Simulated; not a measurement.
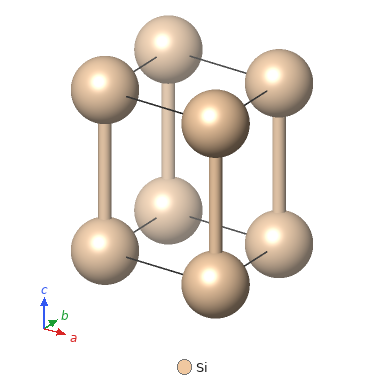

System: Si, space group P6/mmm (No. 191). The picture shows the conventional cell.

Structure:
```yaml
crystal:
  lattice:
    - [2.62054, 0.00000, 0.00000]
    - [-1.31027, 2.26946, 0.00000]
    - [0.00000, 0.00000, 2.46635]
  atoms:
    - { symbol: Si, position: [0.00000, 0.00000, 0.00000] }
```

Method: all-electron LAPW DFT, no spin polarisation; energies at scaled volumes of the given cell, shape and fractions fixed, counted from the fit's minimum, third-order Birch-Murnaghan fit. Level: PBE.

- k mesh: 12×12×11
- occupations: Fermi–Dirac
- smearing width: 0.05 eV
- potentials: all electron LAPW, scalar relativistic
- program settings: basis error eV/atom 0.0005

Describe the result: the energy and pressure against volume. The volume takes the values 13.79, 14.08, 14.37, 14.67, 14.96, 15.25, 15.55 Å³/atom.

A third-order Birch–Murnaghan fit gives V0 = 15.07 Å³/atom, B0 = 108 GPa and B′ = 4.6. The energy is 43.25 meV/atom at volume 13.79 Å³/atom and 4.88 meV/atom at 15.55 Å³/atom; the lowest computed point is at volume 14.96 Å³/atom (0.26 meV/atom), in a single well. The pressure falls from 11.76 GPa at volume 13.79 Å³/atom to −3.14 GPa at 15.55 Å³/atom, and changes sign near 15.07 Å³/atom.

| volume (Å³/atom) | energy (meV/atom) | pressure (GPa) |
| --- | --- | --- |
| 13.79 | 43.25 | 11.76 |
| 14.08 | 24.71 | 8.56 |
| 14.37 | 11.73 | 5.68 |
| 14.67 | 3.75 | 3.10 |
| 14.96 | 0.26 | 0.78 |
| 15.25 | 0.77 | −1.30 |
| 15.55 | 4.88 | −3.14 |

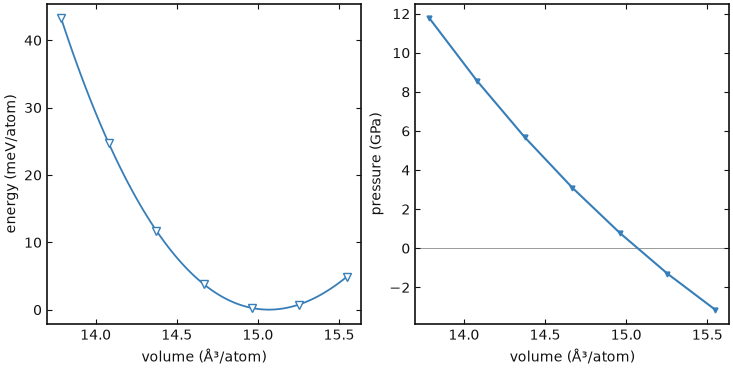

Note: shape and atomic fractions are frozen while scaling, which makes layered, chain and framework solids too stiff.

The PBE equation of state behind this needed 35 s of wall time on one thread of Arm Neoverse N1. The host was shared, and the program was a development build.
